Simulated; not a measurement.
# AlCu3 (Fm-3m): single point

Aim: a single point, for AlCu3 (Fm-3m), run from a script.

All numbers are computed with an electronic-structure code through its Python package. Level of theory: DFT PBE, plane waves, PAW.

### 1 The structure

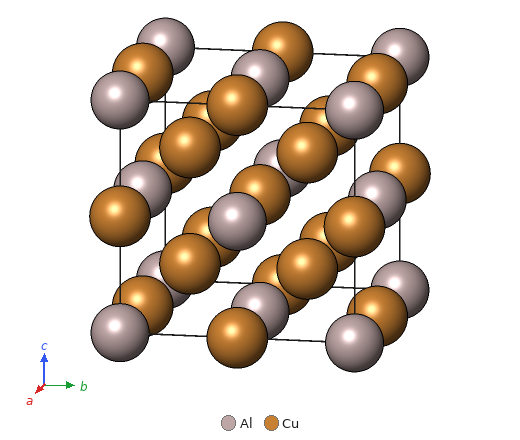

The starting structure, viewed slightly off an axis; aluminium light grey, copper orange. The cell is the conventional one. Atoms on cell faces are repeated.

No structure file is read: the coordinates are typed or built in the script.

### 2 The code

File scf_alcu3.py:

```python
'''SCF run for AlCu3.'''

from pathlib import Path

import dft as az
from ase import Atoms
import numpy as np


def main() -> None:
    atoms = Atoms(
        ['Al', 'Cu', 'Cu', 'Cu'],
        scaled_positions=[
            [0.0, 0.0, 0.0],
            [0.5, 0.5, 0.5],
            [0.25, 0.25, 0.25],
            [0.75, 0.75, 0.75],
        ],
        cell=[
            [0.0, 2.88801099, 2.88801099],
            [2.88801099, 0.0, 2.88801099],
            [2.88801099, 2.88801099, 0.0],
        ],
        pbc=True,
    )
    structure = az.Crystal.from_ase(atoms)

    # the calculation
    calculation = structure.calculation()
    calculation = calculation.kpoints(spacing=0.26)
    calculation = calculation.occupations('methfessel_paxton', width=0.1)
    calculation = calculation.populations()
    calculation = calculation.potential()
    out = calculation.run(threads=1)
    data = out.report

    n_atoms = len(data['lattice']['sites'])
    print('F =', round(data['free_energy_ev'], 4), 'eV for', n_atoms, 'atoms')
    print('E(sigma -> 0) =', round(data['energy_sigma0_ev'], 4), 'eV, TS =', round(data['entropy_ts_ev'], 5), 'eV')
    print('closed by', data['closed_by'], 'after', data['n_iterations'], 'iterations')

    files = Path(out.write_results('tables'))
    print((files / 'populations.tsv').read_text())

    v = out.potential()
    line = v.v_es_ev.mean(axis=(0, 1))
    print('planar mean of the electrostatic potential along the third grid axis (eV):')
    print(np.round(line[:: max(len(line) // 12, 1)], 3))


if __name__ == '__main__':
    main()
```

### 3 Running it

Launch:

```
> python scf_alcu3.py
```

What it wrote:

```text
DeckWarning: basis.ecutwfc = 420 eV, auto-derived from the records' recommended cutoffs: set by Al (normal level)
F = -20413.6786 eV for 4 atoms
E(sigma -> 0) = -20413.6788 eV, TS = -0.00079 eV
closed by deck_thresholds after 6 iterations
# site	symbol	l	j	q
# orbitals = lowdin
# n_electrons = 60.000000
# spilling = 0.007073
0	Al	0_3S	-	1.179862
0	Al	1_3P	-	2.916067
1	Cu	0_3S	-	1.993125
1	Cu	0_4S	-	0.795641
1	Cu	1_3P	-	5.998873
1	Cu	2_3D	-	9.750875
2	Cu	0_3S	-	1.988731
2	Cu	0_4S	-	0.729222
2	Cu	1_3P	-	5.996963
2	Cu	2_3D	-	9.755679
3	Cu	0_3S	-	1.988731
3	Cu	0_4S	-	0.729222
3	Cu	1_3P	-	5.996963
3	Cu	2_3D	-	9.755679

planar mean of the electrostatic potential along the third grid axis (eV):
[10.24   9.106  7.194  6.344  6.279  5.845  5.933  6.8    6.8    5.933
  5.845  6.279  6.344  7.194  9.106]
```

(Warnings from the package without file and line.)

Wall time 2.9 s (1 thread, shared host).

Lines on the test bed's own set-up are left out of the output.

### 4 What the engine kept of the run

From the engine's report, whether the script printed it or not:

| item | value |
| --- | --- |
| SCF cycles in all | 6 |
| k-points solved | 29 |
| plane waves | 941 |
| bands | 36 |
| valence electrons | 60 |
| free energy (eV) | -20413.67856 |
| Fermi level (eV) | 15.363 |
| lowest empty less highest filled level on the mesh, by band count (eV) | -5.827 |

### 5 The same input on the command line

Run from a file, the same calculation prints its log.

File input.yaml:

```yaml
crystal:
  lattice:
    - [0.0, 2.88801099, 2.88801099]
    - [2.88801099, 0.0, 2.88801099]
    - [2.88801099, 2.88801099, 0.0]
  atoms:
    - { symbol: Al, position: [0.0, 0.0, 0.0] }
    - { symbol: Cu, position: [0.5, 0.5, 0.5] }
    - { symbol: Cu, position: [0.25, 0.25, 0.25] }
    - { symbol: Cu, position: [0.75, 0.75, 0.75] }
kpoints:
  mp_grid: { kspacing: 0.26 }
scf:
  occupations: { method: methfessel_paxton, width: 0.1 }
output:
  write_potential: true
  populations: true
```

Launch:

```
> dft run input.yaml --threads 1 --pin off --max-ram 3072MiB --backend cpu --events-out ev --progress --plain --runs-dir out
```

What it wrote, shortened:

```text
Warning: RAYON_NUM_THREADS=1 ignored (pool sized by the plan → 1); use --threads N
[...]
Pseudopotentials: kind: paw
Pseudopotential: Al, paw, valence charge 3, recommended cutoff 420 eV (normal), Al.paw
Pseudopotential: Cu, paw, valence charge 19, recommended cutoff 420 eV (normal), Cu.paw
Functional definition: PBE
[...]
Crystal: 4 atoms, lattice volume = 48.176 Å³
Basis set: ecut = 420 eV, 941 PW (Γ)
Bands: 36, of which v1, the nominal top of the filled ones, is band 30 counted from 1 (29 counted from 0)
Symmetry: 48 space group operations
Space group: Fm-3m (ITA 225), of the structure as read, at distance tolerance 3.6e-5 Å
k-points: 29 of 512
[...]
SCF iter   1: F=—  HF=-20413.679121 eV  |F-HF|=—  |Δ(HF+E_count)|=         —  Δρ=3.67e-3  dr2=4.82e-3  ethr=1.77e-3  ⟨swp⟩=5.3  Hψ=3614  notcnv=0  defer=2
[...]
SCF iter   6: F=-20413.678558 eV  HF=-20413.678558 eV  |F-HF|=4.63e-9  |Δ(HF+E_count)|=   3.85e-8  S|Δr|=    0.00e0  Δρ=3.95e-6  dr2=3.81e-9  ethr=1.67e-10  ⟨swp⟩=2.7  Hψ=2114  notcnv=0
[...]
SCF converged after 6 iterations
Stability not checked: this state was not tested for a lower state beside it, because cold or Methfessel-Paxton smearing, or corrected tetrahedra, fill the levels in a way that the test cannot read (fill_not_monotonic; see scf.lower_state_search)
Free energy (F): -20413.678558 eV
[...]
E sigma→0 (E₀):  -20413.678756 eV
Entropy (-TS):   0.000792 eV (0.198 meV/atom)
Fermi energy:    15.363210 eV
[...]
--- Band table (eV; the first three rows and the last of 29) ---
[...]
--- Löwdin populations: 4 sites ---
  site symbol       q [e]
     0     Al      4.0959
     1     Cu     18.5385
     2     Cu     18.4706
     3     Cu     18.4706
  spilling = 0.007073 (of n_electrons = 60.000000)
```

Run time: 3.2 s. Hardware: 1 thread of an x86-64 CPU, shared host; peak memory 0.37 GiB.

Script and command line differ by 0.000 meV in the energy.

### 6 Summary of results

| quantity | value |
| --- | --- |
| free energy | -20413.6786 eV (-5103.4196 eV/atom) |
| gap on the mesh | none |

**Reading.** Filled and empty levels meet on the mesh: no gap at this level. The negative TS is no error: cold and Methfessel-Paxton smearing have a generalised entropy. For a metal this k-point mesh is coarse: on a finer one energies can move by several to tens of meV an atom and pressures by half a GPa or more, differences at one mesh by less. No functional is typed, so the default, PBE, holds. This cell is a computed structure, which may not be the phase found in nature.
